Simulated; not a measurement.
# Bilayer MgAl₂S₄: bands and energy distribution curves

Two sheets of MgAl₂S₄, cut from the crystal (space group R3̄m), with relaxed atoms (a = 3.643 Å in the plane). On the left, the states along lines of the zone; on the right, cuts at fixed wave vector, each scaled to its own maximum. Calculated with the PBEsol functional (a plane-wave cutoff of 420 eV and 12 × 12 × 1 k-points). Zero is the highest filled state on the path.

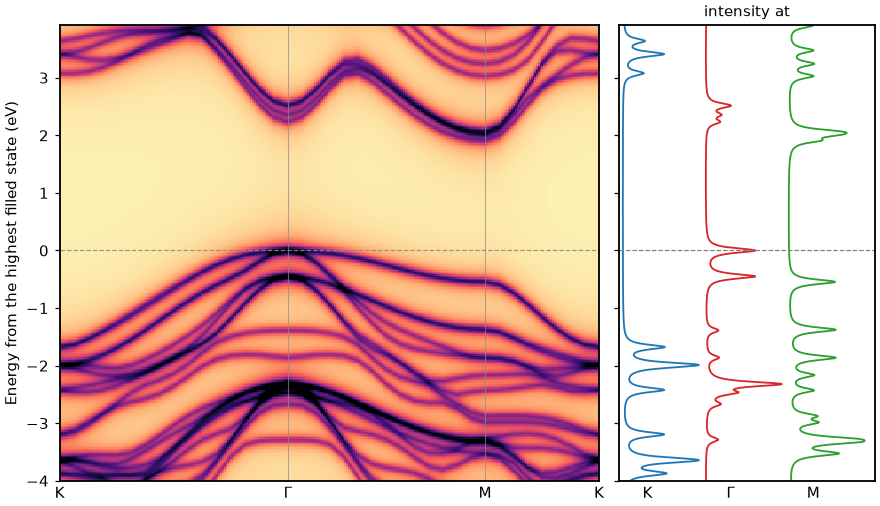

The highest filled state on the path lies at Γ, the lowest empty one at M: an indirect gap of 1.91 eV, with 2.23 eV for the smallest vertical step, at Γ. Read downwards, the filled peaks at Γ begin at 0.00, −0.45 and −1.39 eV.

For this picture levels are drawn 100 meV wide (full width at half height), and joined by number between the computed points, so a crossing can look like a narrow gap; dark means much weight. The map holds no matrix elements and no lifetime beyond the drawn width, so a measured spectrum would differ in brightness. Photoemission itself sees only the part below zero. Whether MgAl₂S₄ takes this crystal structure at room conditions isn't tested here. Gaps from this functional are too small as a rule. Spin–orbit coupling is left out.

Measured cost: 20 s on 4 threads of Intel Xeon Platinum 8375C at 2.90GHz (Ice Lake), shared host (SCF, states at listed k-points, fields at the nuclei and DOS, PBEsol, MgAl2S4, 14 atoms, k-mesh 12×12×1, cutoff 420 eV).
